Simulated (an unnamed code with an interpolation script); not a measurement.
# What G₀W₀ does to the density of states of Cs₂NaYF₆

Cs₂NaYF₆ in the cubic space group Fm3̄m, with a = 9.075 Å. LDA levels and G₀W₀ quasiparticle levels, both computed with an electronic-structure code and interpolated to a dense mesh through Wannier functions; each level is drawn as a Gaussian (σ = 0.21 eV), and only the bands next to the gap are shown, the empty ones as far up as the interpolation can be trusted.

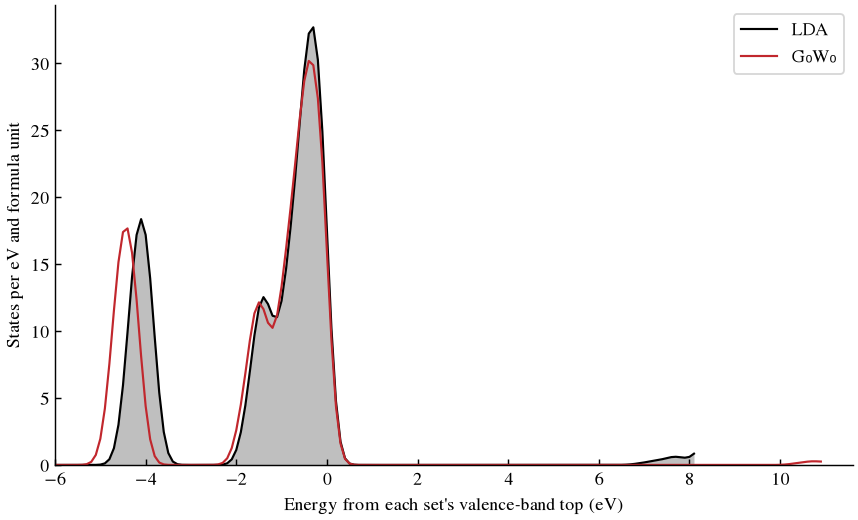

The quasiparticle correction widens the gap from 6.78 to 10.30 eV. Basis and mesh are finite, so the G₀W₀ gap isn't fully converged. It also depends on the LDA levels that it starts from.

Measured cost of this study's runs, whether or not they are used above (LDA, Cs2NaYF6, 10 atoms, k-mesh 4×4×4, cutoff 420 eV), all on 1 × NVIDIA H100 80GB HBM3 (shared by up to 6 runs) with 2 threads of AMD EPYC 7R13 (Zen 3), shared host:

| run | empty bands | screening cutoff | frequencies | wall time |
| --- | --- | --- | --- | --- |
| SCF and Wannier overlaps | – | – | – | 45 s |
| G0W0 | 779 | 150 eV | contour deformation | 1.7 min |
